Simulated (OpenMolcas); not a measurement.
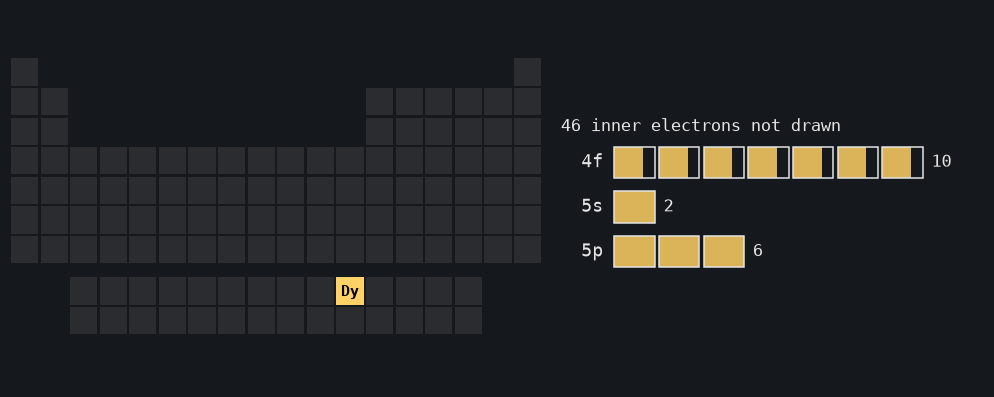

Left, the place of dysprosium in the periodic table; right, the outer shells of the leading configuration of the lowest level: a box for each of the 2l + 1 orbitals, shaded by the share of the shell that is filled, with the electron count at the right.

Run report: Dy²⁺, multiconfigurational calculation (part 1 of 2)

Dy²⁺, among 6 point charges of −1 e at 2.76 Å, trigonal antiprism (D3d), axial distortion 0.89, whose field is part of the energies. Computed at this level: state-averaged CASSCF, active space 10 electrons in the shell 4f, basis ANO-RCC-VDZP, DKH2 scalar Hamiltonian, spin-orbit coupling by RASSI with atomic mean-field integrals (OpenMolcas).

Input:
```
&GATEWAY
Coord
1

Dy 0.0 0.0 0.0
Basis=ANO-RCC-VDZP
Group=XYZ
NoMove
AngMom=0.0 0.0 0.0
AMFI
XField
3 Angstrom 0
0.000000 2.073956 1.821073 -1.000000
1.796099 -1.036978 1.821073 -1.000000
1.796099 1.036978 -1.821073 -1.000000
&SEWARD
&RASSCF
FileOrb=start.orb
Symmetry=1
Spin=5
nActEl=10 0 0
Inactive=15 12
Ras2=0 7
CIRoot=35 35 1
SDav=35
CIMx=300
Iter=120 100
PrWF=0.3
OrbListing=Nothing
MaxOrb=0
>>> COPY $Project.JobIph JOB001
&RASSCF
FileOrb=start.orb
Symmetry=1
Spin=3
nActEl=10 0 0
Inactive=15 12
Ras2=0 7
CIRoot=162 162 1
SDav=210
CIMx=300
Iter=120 100
PrWF=0.3
OrbListing=Nothing
MaxOrb=0
CIOnly
>>> COPY $Project.JobIph JOB002
&RASSCF
FileOrb=start.orb
Symmetry=1
Spin=1
nActEl=10 0 0
Inactive=15 12
Ras2=0 7
CIRoot=162 162 1
SDav=196
CIMx=300
Iter=120 100
PrWF=0.3
OrbListing=Nothing
MaxOrb=0
CIOnly
>>> COPY $Project.JobIph JOB003
&RASSI
NrOfJobIphs=3 32 106 31
1 2 3 4 5 6 7 8 9 10 11 12 13 14 15 16 17 18 19 20 21 22 23 24 25 26 27
28 29 30 31 32
1 2 3 4 5 6 7 8 9 10 11 12 13 14 15 16 17 18 19 20 21 22 23 24 25 26 27
28 29 30 31 32 33 34 35 36 37 38 39 40 41 42 43 44 45 46 47 48 49 50 51
52 53 54 55 56 57 58 59 60 61 62 63 64 65 66 67 68 69 70 71 72 73 74 75
76 77 78 79 80 81 82 83 84 85 86 87 88 89 90 91 92 93 94 95 96 97 98 99
100 101 102 103 104 105 106
1 2 3 4 5 6 7 8 9 10 11 12 13 14 15 16 17 18 19 20 21 22 23 24 25 26 27
28 29 30 31
IphNames
JOB001
JOB002
JOB003
EJob
SpinOrbit
DIPRint=1.0
SOCoupling=1000.0
Subsets=2
Property=9
'ANGMOM' 1 'ANGMOM' 2 'ANGMOM' 3 'MLTPL  1' 1 'MLTPL  1' 2 'MLTPL  1' 3
'AMFI' 1 'AMFI' 2 'AMFI' 3
SOProperty=3
'ANGMOM' 1 'ANGMOM' 2 'ANGMOM' 3
```

The file start.orb holds starting orbitals from an earlier step. A driver script formed the levels outside the program, from RASSI's spin-orbit matrix and the active-space energies, averaged over the components of each term or state.

Command:
```bash
OMP_NUM_THREADS=1 MOLCAS_MEM=2252 MOLCAS_PROJECT=a pymolcas a.inp > a.log  # once for each step of the input, in one work folder
```

The program's output (extracts):
```
--- SEWARD ---
Basis set label: DY.ANO-RCC...7S6P4D2F1G.

      Electronic valence basis set:
      ------------------
      Associated Effective Charge  66.000000 au
      Associated Actual Charge     66.000000 au
      Nuclear Model: Point charge

      Shell  nPrim  nBasis  Cartesian Spherical Contaminant
         s      25       7        X
         p      22       6        X
         d      15       4                 X
         f      11       2                 X
         g       4       1                 X
                  Relativistic Douglas-Kroll-Hess integrals:
                    - DKH order of Hamiltonian: 2
                    - DKH order of Properties : 0
                  Atomic mean-field integrals
--- RASSCF ---
Wave function specifications:
      -----------------------------

      Number of closed shell electrons          54
      Number of electrons in active shells      10
      Max number of holes in RAS1 space          0
      Max nr of electrons in RAS3 space          0
      Number of inactive orbitals               27
      Number of active orbitals                  7
      Number of secondary orbitals              34
      Spin quantum number                      2.0
      State symmetry                             1
Orbital specifications:
      -----------------------

      Symmetry species                           1   2
                                                ag  au
      Frozen orbitals                            0   0
      Inactive orbitals                         15  12
      Active orbitals                            0   7
      RAS1 orbitals                              0   0
      RAS2 orbitals                              0   7
      RAS3 orbitals                              0   0
      Secondary orbitals                        21  13
      Deleted orbitals                           0   0
      Number of basis functions                 36  32
      Number of CSFs                            35
      Number of root(s) required                35
      Iter CI   SX   CI       RASSCF       Energy    max ROT     max BLB   max BLB  Level Ln srch  Step   QN
          iter iter root      energy       change     param      element    value   shift minimum  type update
 Nr of preliminary CI iterations:   1
      Total energies have been shifted. Add               -12000.00 au
        1   1   11    0  -147.98308793    0.00E+00   3.10E-02   19  32 2 -1.13E-01*  0.02   0.00    SX    NO
        2   1   10    0  -147.97850057    4.59E-03* -3.56E-02   18  31 2  1.36E-01*  0.00   0.00    SX    NO
        3   1   11    0  -147.96726454    1.12E-02*  4.45E-02   19  32 2 -1.67E-01*  0.08   0.00    SX    NO
        4   1   10    0  -147.95090189    1.64E-02* -5.36E-02   19  32 2  2.10E-01*  0.00   0.00    SX    NO
        5   1   11    0  -147.93068327    2.02E-02* -3.50E-02   19  32 2 -2.42E-01*  0.14   0.45    SX   YES
        6   1   10    0  -147.99638769   -6.57E-02*  6.20E-03   14  27 2  4.84E-02*  0.00   0.84    QN   YES
        7   1    9    0  -147.99898202   -2.59E-03* -5.35E-04   19  32 2 -3.78E-03*  0.00   0.93    QN   YES
        8   1    7    0  -147.99900073   -1.87E-05*  6.34E-05   12  20 1  1.24E-04*  0.00   1.00    QN   YES
        9   1    6    0  -147.99900076   -3.22E-08* -1.32E-05    9  25 2 -1.15E-05   0.00   1.00    QN   YES
       10   1    4    0  -147.99900076   -7.29E-10  -1.28E-06   11  24 1  2.87E-06   0.00   0.92    QN   YES
      Convergence after 10 iterations
       11   1    4    0  -147.99900076   -2.55E-11  -1.28E-06   11  19 1 -2.22E-07   0.00   0.92    QN   YES
      Natural orbitals and occupation numbers for root  1
      sym 2:   1.468431   1.332837   1.332837   1.000000   1.667163   1.667163   1.531569
      Natural orbitals and occupation numbers for root  2
      sym 2:   1.520248   1.342789   1.342789   1.001695   1.657099   1.657099   1.478281
      Natural orbitals and occupation numbers for root  3
      sym 2:   1.482273   1.482999   1.021606   1.967880   1.021520   1.517050   1.506672
::    RASSCF root number  1 Total energy: -12148.07433457
::    RASSCF root number  2 Total energy: -12148.07433268
::    RASSCF root number  3 Total energy: -12148.07420670
::    RASSCF root number  4 Total energy: -12148.07420670
::    RASSCF root number  5 Total energy: -12148.07397245
::    RASSCF root number  6 Total energy: -12148.07397245
::    RASSCF root number  7 Total energy: -12148.07367397
::    RASSCF root number  8 Total energy: -12148.07365033
::    RASSCF root number  9 Total energy: -12148.07343774
::    RASSCF root number 10 Total energy: -12148.07343774
::    RASSCF root number 11 Total energy: -12148.07329435
::    RASSCF root number 12 Total energy: -12148.07329435
::    RASSCF root number 13 Total energy: -12148.07324377
::    RASSCF root number 14 Total energy: -12147.99964741
::    RASSCF root number 15 Total energy: -12147.99959281
::    RASSCF root number 16 Total energy: -12147.99959281
::    RASSCF root number 17 Total energy: -12147.99918338
::    RASSCF root number 18 Total energy: -12147.99918338
::    RASSCF root number 19 Total energy: -12147.99903343
::    RASSCF root number 20 Total energy: -12147.99805058
::    RASSCF root number 21 Total energy: -12147.99804134
::    RASSCF root number 22 Total energy: -12147.95683190
::    RASSCF root number 23 Total energy: -12147.95670944
::    RASSCF root number 24 Total energy: -12147.95670944
::    RASSCF root number 25 Total energy: -12147.95621768
::    RASSCF root number 26 Total energy: -12147.95621768
::    RASSCF root number 27 Total energy: -12147.95600406
::    RASSCF root number 28 Total energy: -12147.95600406
::    RASSCF root number 29 Total energy: -12147.95591022
::    RASSCF root number 30 Total energy: -12147.95565677
--- RASSCF ---
Wave function specifications:
      -----------------------------

      Number of closed shell electrons          54
      Number of electrons in active shells      10
      Max number of holes in RAS1 space          0
      Max nr of electrons in RAS3 space          0
      Number of inactive orbitals               27
      Number of active orbitals                  7
      Number of secondary orbitals              34
      Spin quantum number                      1.0
      State symmetry                             1
Orbital specifications:
      -----------------------

      Symmetry species                           1   2
                                                ag  au
      Frozen orbitals                            0   0
      Inactive orbitals                         15  12
      Active orbitals                            0   7
      RAS1 orbitals                              0   0
      RAS2 orbitals                              0   7
      RAS3 orbitals                              0   0
      Secondary orbitals                        21  13
      Deleted orbitals                           0   0
      Number of basis functions                 36  32
      Number of CSFs                           210
      Number of root(s) required               162
      Iter CI   SX   CI       RASSCF       Energy    max ROT     max BLB   max BLB  Level Ln srch  Step   QN
          iter iter root      energy       change     param      element    value   shift minimum  type update
 Nr of preliminary CI iterations:   1
        1   1    0    0-12147.89782498    0.00E+00   0.00E+00   13  26 2 -9.64E-03*  0.00   0.00    SX    NO
      Natural orbitals and occupation numbers for root  1
      sym 2:   1.464894   1.435137   1.435137   1.414859   1.408527   1.408528   1.432919
      Natural orbitals and occupation numbers for root  2
      sym 2:   1.462347   1.399066   1.405387   1.412266   1.453402   1.436504   1.431028
      Natural orbitals and occupation numbers for root  3
      sym 2:   1.465165   1.409220   1.434726   1.415612   1.418491   1.401197   1.455588
::    RASSCF root number  1 Total energy: -12147.98517507
::    RASSCF root number  2 Total energy: -12147.98517272
::    RASSCF root number  3 Total energy: -12147.98517272
::    RASSCF root number  4 Total energy: -12147.98516631
::    RASSCF root number  5 Total energy: -12147.98516631
::    RASSCF root number  6 Total energy: -12147.98516128
::    RASSCF root number  7 Total energy: -12147.98513150
::    RASSCF root number  8 Total energy: -12147.98512038
::    RASSCF root number  9 Total energy: -12147.98512038
::    RASSCF root number 10 Total energy: -12147.98509118
::    RASSCF root number 11 Total energy: -12147.98509118
::    RASSCF root number 12 Total energy: -12147.98503820
::    RASSCF root number 13 Total energy: -12147.98503767
::    RASSCF root number 14 Total energy: -12147.98494703
::    RASSCF root number 15 Total energy: -12147.98494703
::    RASSCF root number 16 Total energy: -12147.96095107
::    RASSCF root number 17 Total energy: -12147.96095107
::    RASSCF root number 18 Total energy: -12147.96074590
::    RASSCF root number 19 Total energy: -12147.96074590
::    RASSCF root number 20 Total energy: -12147.96045969
::    RASSCF root number 21 Total energy: -12147.96044584
::    RASSCF root number 22 Total energy: -12147.96012259
::    RASSCF root number 23 Total energy: -12147.96012259
::    RASSCF root number 24 Total energy: -12147.95986654
::    RASSCF root number 25 Total energy: -12147.95986654
::    RASSCF root number 26 Total energy: -12147.95976797
::    RASSCF root number 27 Total energy: -12147.95119470
::    RASSCF root number 28 Total energy: -12147.95119470
::    RASSCF root number 29 Total energy: -12147.95094204
::    RASSCF root number 30 Total energy: -12147.95093068
--- RASSCF ---
Wave function specifications:
      -----------------------------

      Number of closed shell electrons          54
      Number of electrons in active shells      10
      Max number of holes in RAS1 space          0
      Max nr of electrons in RAS3 space          0
      Number of inactive orbitals               27
      Number of active orbitals                  7
      Number of secondary orbitals              34
      Spin quantum number                      0.0
      State symmetry                             1
Orbital specifications:
      -----------------------

      Symmetry species                           1   2
                                                ag  au
      Frozen orbitals                            0   0
      Inactive orbitals                         15  12
      Active orbitals                            0   7
      RAS1 orbitals                              0   0
      RAS2 orbitals                              0   7
      RAS3 orbitals                              0   0
      Secondary orbitals                        21  13
      Deleted orbitals                           0   0
      Number of basis functions                 36  32
      Number of CSFs                           196
      Number of root(s) required               162
      Iter CI   SX   CI       RASSCF       Energy    max ROT     max BLB   max BLB  Level Ln srch  Step   QN
          iter iter root      energy       change     param      element    value   shift minimum  type update
 Nr of preliminary CI iterations:   1
        1   1    0    0-12147.82271118    0.00E+00   0.00E+00   13  26 2 -1.64E-02*  0.00   0.00    SX    NO
      Natural orbitals and occupation numbers for root  1
      sym 2:   1.571978   1.317183   1.582154   1.042966   1.582153   1.317183   1.586384
      Natural orbitals and occupation numbers for root  2
      sym 2:   1.516835   1.349804   1.782790   1.108205   1.267142   1.368711   1.606512
      Natural orbitals and occupation numbers for root  3
      sym 2:   1.589711   1.344733   1.264636   1.108056   1.783930   1.373272   1.535662
::    RASSCF root number  1 Total energy: -12147.93148194
::    RASSCF root number  2 Total energy: -12147.93145014
::    RASSCF root number  3 Total energy: -12147.93145014
::    RASSCF root number  4 Total energy: -12147.93135793
::    RASSCF root number  5 Total energy: -12147.93135793
::    RASSCF root number  6 Total energy: -12147.93122521
::    RASSCF root number  7 Total energy: -12147.93119790
::    RASSCF root number  8 Total energy: -12147.93101886
::    RASSCF root number  9 Total energy: -12147.93101886
::    RASSCF root number 10 Total energy: -12147.93078438
::    RASSCF root number 11 Total energy: -12147.93078438
::    RASSCF root number 12 Total energy: -12147.93051197
::    RASSCF root number 13 Total energy: -12147.93051194
::    RASSCF root number 14 Total energy: -12147.93021950
::    RASSCF root number 15 Total energy: -12147.93021950
::    RASSCF root number 16 Total energy: -12147.92990949
::    RASSCF root number 17 Total energy: -12147.92990949
::    RASSCF root number 18 Total energy: -12147.91486449
::    RASSCF root number 19 Total energy: -12147.91486449
::    RASSCF root number 20 Total energy: -12147.91473993
::    RASSCF root number 21 Total energy: -12147.91434972
::    RASSCF root number 22 Total energy: -12147.91434972
::    RASSCF root number 23 Total energy: -12147.90301371
::    RASSCF root number 24 Total energy: -12147.90301371
::    RASSCF root number 25 Total energy: -12147.90277138
::    RASSCF root number 26 Total energy: -12147.90267095
::    RASSCF root number 27 Total energy: -12147.90205101
::    RASSCF root number 28 Total energy: -12147.90205101
::    RASSCF root number 29 Total energy: -12147.90143225
::    RASSCF root number 30 Total energy: -12147.90143225
```

(Continued in part 2.) Outcome of the run: converged.

Run time: the OpenMolcas run behind this took 70 s of wall time on one thread of Arm Neoverse V1. The host was shared, so the time is rough.
